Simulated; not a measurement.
# Phonon branches of Zn

Zinc (Zn) in the hexagonal space group P6₃/mmc; a = 2.620 Å and c = 5.206 Å. Frequencies computed with PBE by density-functional perturbation theory on 8 × 8 × 4 wavevectors, at the computed lattice constants. The density of states is smoothed a little. Dots mark the points of the path between which the lines are smooth curves.

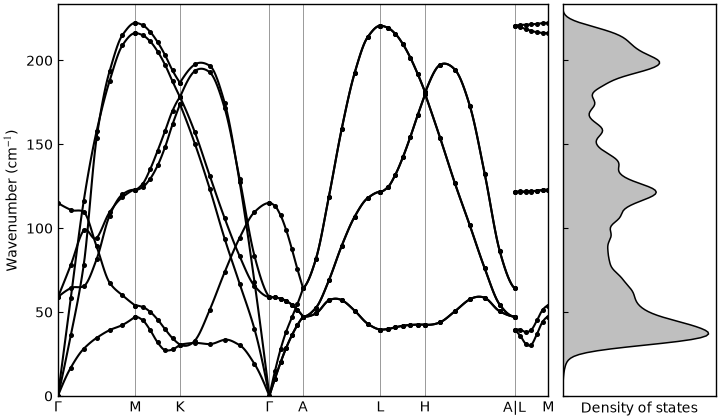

**What is the highest frequency on the path, in cm⁻¹ and in meV?** 222 cm⁻¹, which is 27.6 meV.

**Which of the acoustic branches coincide along a line from Γ?** Along Γ–A, for example, the two lowest branches coincide: they are the transverse acoustic pair, which reaches 47.3 cm⁻¹ at A.

**How many atoms does the primitive cell hold, judging by the number of branches?** Two: there are 6 branches, three for each atom.

Cost of the run (DFPT phonons and electron-phonon coupling, PBE, Zn, 2 atoms, k-mesh 24×24×12, cutoff 420 eV, q-mesh 8×8×4, dense mesh 48×48×20): 6.7 min of wall time on 1 × NVIDIA GB200 (shared by up to 2 runs) with 16 threads of Arm Neoverse V2, shared host.
